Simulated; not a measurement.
# Band structures of CsPbCl₃ and CsPbBr₃

CsPbCl₃ and CsPbBr₃ in one structure type (Pm3̄m), both computed with PBE. They differ in one element alone, Cl and Br, which stand in one column of the periodic table. Each panel has its zero at its own valence-band top.

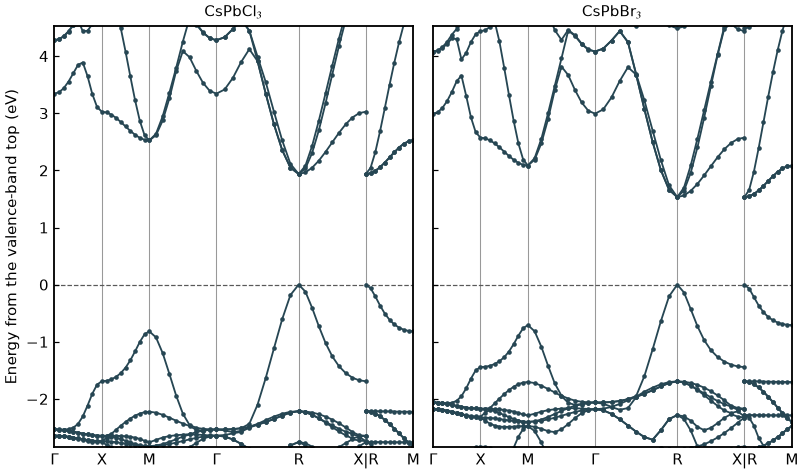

| compound | a (Å) | gap on the path (eV) | kind | valence top | conduction bottom |
| --- | --- | --- | --- | --- | --- |
| CsPbCl₃ | 5.61 | 1.94 | direct | R | R |
| CsPbBr₃ | 5.87 | 1.53 | direct | R | R |

From CsPbCl₃ to CsPbBr₃ the gap falls, from 1.94 to 1.53 eV. Both gaps are direct on this path. Spin–orbit coupling is left out, which matters most for the heaviest of them.

Measured cost of the runs behind these results (SCF and bands, PBE, 5 atoms, k-mesh 4×4×4, cutoff 420 eV), all on 1 × NVIDIA H100 80GB HBM3 (shared by up to 6 runs) with 2 threads of AMD EPYC 7R13 (Zen 3), shared host:

| formula | wall time |
| --- | --- |
| CsPbCl3 | 14 s |
| CsPbBr3 | 5.4 s |
